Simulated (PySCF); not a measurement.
# wB97M-V/cc-pVDZ run of CH2BrF (bromofluoromethane)

Aim: the vertical ionisation energy of CH2BrF (bromofluoromethane) at wB97M-V/cc-pVDZ, from 2 runs. 

Program for the calculation: PySCF 2.14.0.

2 further runs of the same task are left out: 2 set aside as unsound or not needed. Runs told in other sessions of the task aren't counted.

## Step 1: The structure to begin with

CH2BrF has 5 atoms, charge 0, and is taken as a singlet. SMILES: `FCBr`. The shape is that of a PBE0-D4/def2-TZVP optimisation.

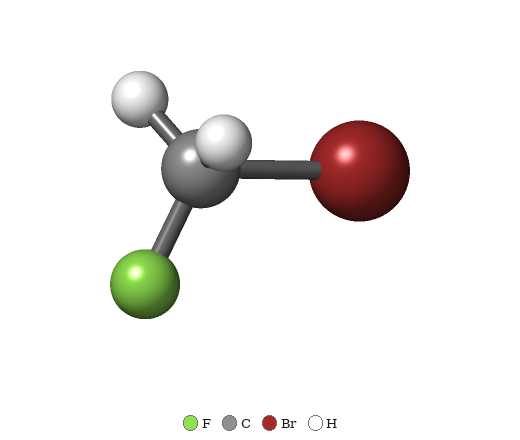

Viewed from a chosen angle; fluorine green, carbon grey, bromine red, hydrogen white.

## Step 2: A single-point energy at wB97M-V/cc-pVDZ

Input file calc.py:

```python
from pyscf import gto, dft

mol = gto.Mole()
mol.atom = '''
F    0.686900   1.170700   0.163000
C    0.150000  -0.066700   0.076600
Br  -1.544900  -0.012500  -0.855200
H    0.807700  -0.713600  -0.500400
H   -0.049700  -0.451500   1.074600
'''
mol.spin = 0
mol.max_memory = 1860
mol.basis = 'cc-pvdz'
mol.verbose = 4
mol.build()

mf = dft.RKS(mol, xc='wb97m-v')
mf.grids.level = 5
mf.conv_tol = 1e-10
mf.nlcgrids.level = 1
mf.kernel()
if not mf.converged:
    mf = mf.newton().run(mf.mo_coeff, mf.mo_occ)

etot = mf.e_tot
print(f'total energy: {etot:.8f} hartree')
```

Started as:

```sh
OMP_NUM_THREADS=1 python calc.py
```

The program printed:

```text
<dir> SyntaxWarning: invalid escape sequence '\W'
  S = {(paw_set(r)[0], bool(re.search(r"spin_orbit\W+true|paw_fr", str((r.get("files") or {}).get("input") or "")) or re.search("(?i)spin.orbit\W+(value\W+)?(true|yes)|value\W+spin-orbit", json.dumps(r.get("inputs"), default=str)))) for r in records}

PySCF version 2.14.0

[INPUT] num. atoms = 5
[INPUT] num. electrons = 52
[INPUT] charge = 0
[INPUT] spin (= nelec alpha-beta = 2S) = 0
[INPUT] symmetry False subgroup None
[INPUT] Mole.unit = angstrom
[INPUT] Symbol           X                Y                Z      unit          X                Y                Z       unit  Magmom
[INPUT]  1 F      0.686900000000   1.170700000000   0.163000000000 AA    1.298052874964   2.212302374028   0.308025358304 Bohr   0.0
[INPUT]  2 C      0.150000000000  -0.066700000000   0.076600000000 AA    0.283458918685  -0.126044732508   0.144753021142 Bohr   0.0
[INPUT]  3 Br    -1.544900000000  -0.012500000000  -0.855200000000 AA   -2.919437889841  -0.023621576557  -1.616093781728 Bohr   0.0
[INPUT]  4 H      0.807700000000  -0.713600000000  -0.500400000000 AA    1.526331790811  -1.348508562490  -0.945618952732 Bohr   0.0
[INPUT]  5 H     -0.049700000000  -0.451500000000   1.074600000000 AA   -0.093919388391  -0.853211345241   2.030699693458 Bohr   0.0

nuclear repulsion = 165.599950194161
number of shells = 22
number of NR pGTOs = 143
number of NR cGTOs = 65
basis = cc-pvdz
ecp = {}

******** <class 'pyscf.dft.rks.RKS'> ********
method = RKS
initial guess = minao
damping factor = 0
level_shift factor = 0
DIIS = <class 'pyscf.scf.diis.CDIIS'>
diis_start_cycle = 1
diis_space = 8
diis_damp = 0
SCF conv_tol = 1e-10
SCF conv_tol_grad = None
SCF max_cycles = 50
direct_scf = True
direct_scf_tol = 1e-13
XC library pyscf.dft.libxc version 7.0.0
    S. Lehtola, C. Steigemann, M. J.T. Oliveira, and M. A.L. Marques.,  SoftwareX 7, 1–5 (2018)
XC functionals = wb97m-v
radial grids:
    Treutler-Ahlrichs [JCP 102, 346 (1995); DOI:10.1063/1.469408] (M4) radial grids

becke partition: Becke, JCP 88, 2547 (1988); DOI:10.1063/1.454033
pruning grids: <function nwchem_prune>
grids dens level: 5
symmetrized grids: False
atomic radii adjust function: <function treutler_atomic_radii_adjust>
** Following is NLC and NLC Grids **
NLC functional = wb97m-v
radial grids:
    Treutler-Ahlrichs [JCP 102, 346 (1995); DOI:10.1063/1.469408] (M4) radial grids

becke partition: Becke, JCP 88, 2547 (1988); DOI:10.1063/1.454033
pruning grids: <function nwchem_prune>
grids dens level: 1
symmetrized grids: False
atomic radii adjust function: <function treutler_atomic_radii_adjust>
small_rho_cutoff = 0
Set gradient conv threshold to 1e-05
Initial guess from minao.
tot grids = 178672
tot grids = 22760
init E= -2712.25094742425
  HOMO = -0.338934614743807  LUMO = 0.017454401459136  gap/eV = 9.69784
cycle= 1 E= -2712.99592731242  delta_E= -0.745  |g|= 0.605  |ddm|= 1.85
  HOMO = -0.37381226434517  LUMO = 0.0281110010623227  gap/eV = 10.93689
cycle= 2 E= -2712.99425026829  delta_E= 0.00168  |g|= 0.677  |ddm|= 0.793
  HOMO = -0.377339669486173  LUMO = 0.0787188897192337  gap/eV = 12.40999
cycle= 3 E= -2713.07811149669  delta_E= -0.0839  |g|= 0.0333  |ddm|= 0.37
  HOMO = -0.381634948285265  LUMO = 0.0834667506640523  gap/eV = 12.65606
cycle= 4 E= -2713.0783590301  delta_E= -0.000248  |g|= 0.0184  |ddm|= 0.0379
  HOMO = -0.380858859881455  LUMO = 0.0832247339246761  gap/eV = 12.62836
cycle= 5 E= -2713.07844156604  delta_E= -8.25e-05  |g|= 0.00362  |ddm|= 0.0195
  HOMO = -0.380909401653602  LUMO = 0.083663896245052  gap/eV = 12.64168
cycle= 6 E= -2713.07844820322  delta_E= -6.64e-06  |g|= 0.000631  |ddm|= 0.00724
  HOMO = -0.381047249106526  LUMO = 0.0835159485720354  gap/eV = 12.64141
cycle= 7 E= -2713.07844862813  delta_E= -4.25e-07  |g|= 0.000163  |ddm|= 0.0024
  HOMO = -0.381020821435305  LUMO = 0.0835506300332272  gap/eV = 12.64163
cycle= 8 E= -2713.07844864437  delta_E= -1.62e-08  |g|= 4.12e-05  |ddm|= 0.000404
  HOMO = -0.381032086015544  LUMO = 0.0835481766223385  gap/eV = 12.64187
cycle= 9 E= -2713.07844864538  delta_E= -1e-09  |g|= 7.46e-06  |ddm|= 9.99e-05
  HOMO = -0.381030658971339  LUMO = 0.0835482913583281  gap/eV = 12.64184
cycle= 10 E= -2713.07844864542  delta_E= -4.18e-11  |g|= 1.86e-06  |ddm|= 1.97e-05
  HOMO = -0.38103103648946  LUMO = 0.0835481006838625  gap/eV = 12.64184
Extra cycle  E= -2713.07844864542  delta_E= -3.64e-12  |g|= 7.96e-07  |ddm|= 4.56e-06
converged SCF energy = -2713.07844864542
total energy: -2713.07844865 hartree
```

Run time: 59 s. Hardware: 1 thread of Arm Neoverse V1, shared host; peak memory 0.34 GiB.

## Step 3: The doublet cation at the same level

Input file run.py:

```python
from pyscf import gto, dft

mol = gto.M(
    atom='''
F      0.686900     1.170700     0.163000
C      0.150000    -0.066700     0.076600
Br    -1.544900    -0.012500    -0.855200
H      0.807700    -0.713600    -0.500400
H     -0.049700    -0.451500     1.074600
''',
    spin=1,
    charge=1,
    basis='cc-pvdz',
    verbose=4,
    max_memory=1860,
)

calc0 = dft.UKS(mol)
calc0.xc = 'wb97m-v'
calc0.conv_tol = 1e-10
calc0.grids.level = 5
calc0.nlcgrids.level = 1
calc0.kernel()
if not calc0.converged:
    calc0 = calc0.newton().run(calc0.mo_coeff, calc0.mo_occ)

energy = calc0.e_tot
print('E(%s) = %.9f' % ('WB97M-V', energy))
```

Started as:

```sh
OMP_NUM_THREADS=1 python run.py
```

The program printed:

```text
<dir> SyntaxWarning: invalid escape sequence '\W'
  S = {(paw_set(r)[0], bool(re.search(r"spin_orbit\W+true|paw_fr", str((r.get("files") or {}).get("input") or "")) or re.search("(?i)spin.orbit\W+(value\W+)?(true|yes)|value\W+spin-orbit", json.dumps(r.get("inputs"), default=str)))) for r in records}

PySCF version 2.14.0

[INPUT] num. atoms = 5
[INPUT] num. electrons = 51
[INPUT] charge = 1
[INPUT] spin (= nelec alpha-beta = 2S) = 1
[INPUT] symmetry False subgroup None
[INPUT] Mole.unit = angstrom
[INPUT] Symbol           X                Y                Z      unit          X                Y                Z       unit  Magmom
[INPUT]  1 F      0.686900000000   1.170700000000   0.163000000000 AA    1.298052874964   2.212302374028   0.308025358304 Bohr   0.0
[INPUT]  2 C      0.150000000000  -0.066700000000   0.076600000000 AA    0.283458918685  -0.126044732508   0.144753021142 Bohr   0.0
[INPUT]  3 Br    -1.544900000000  -0.012500000000  -0.855200000000 AA   -2.919437889841  -0.023621576557  -1.616093781728 Bohr   0.0
[INPUT]  4 H      0.807700000000  -0.713600000000  -0.500400000000 AA    1.526331790811  -1.348508562490  -0.945618952732 Bohr   0.0
[INPUT]  5 H     -0.049700000000  -0.451500000000   1.074600000000 AA   -0.093919388391  -0.853211345241   2.030699693458 Bohr   0.0

[... 51 lines left out ...]
WARN: HOMO -0.338934614743805 >= LUMO -0.338934614743806
[... 54 lines left out ...]
converged SCF energy = -2712.67831062922  <S^2> = 0.75223294  2S+1 = 2.0022317
E(WB97M-V) = -2712.678310629
```

Run time: 1.8 min. Hardware: 1 thread of Arm Neoverse V1, shared host; peak memory 0.39 GiB.

## Step 4: Results

Level: wB97M-V/cc-pVDZ.

```
                                          quantity           value
                      singlet CH2BrF: total energy  -2713.07845 Eh
                     singlet CH2BrF: dipole moment          1.76 D
                       singlet CH2BrF: HOMO energy       -10.37 eV
                       singlet CH2BrF: LUMO energy         2.27 eV
                     singlet CH2BrF: HOMO–LUMO gap        12.64 eV
                      doublet cation: total energy  -2712.67831 Eh
doublet cation: HOMO energy (highest over α and β)       -18.78 eV
 doublet cation: LUMO energy (lowest over α and β)       -11.31 eV
                              doublet cation: ⟨S²⟩           0.752
vertical ionisation energy (to the doublet cation)       10.888 eV
```

Removing an electron at fixed nuclei costs 10.89 eV (1051 kJ/mol). The negative HOMO energy of the first species, 10.37 eV, lies 0.52 eV below that difference. Mulliken charges (doublet cation) run from -0.11 on F1 to +0.62 on Br3; they depend strongly on the basis.
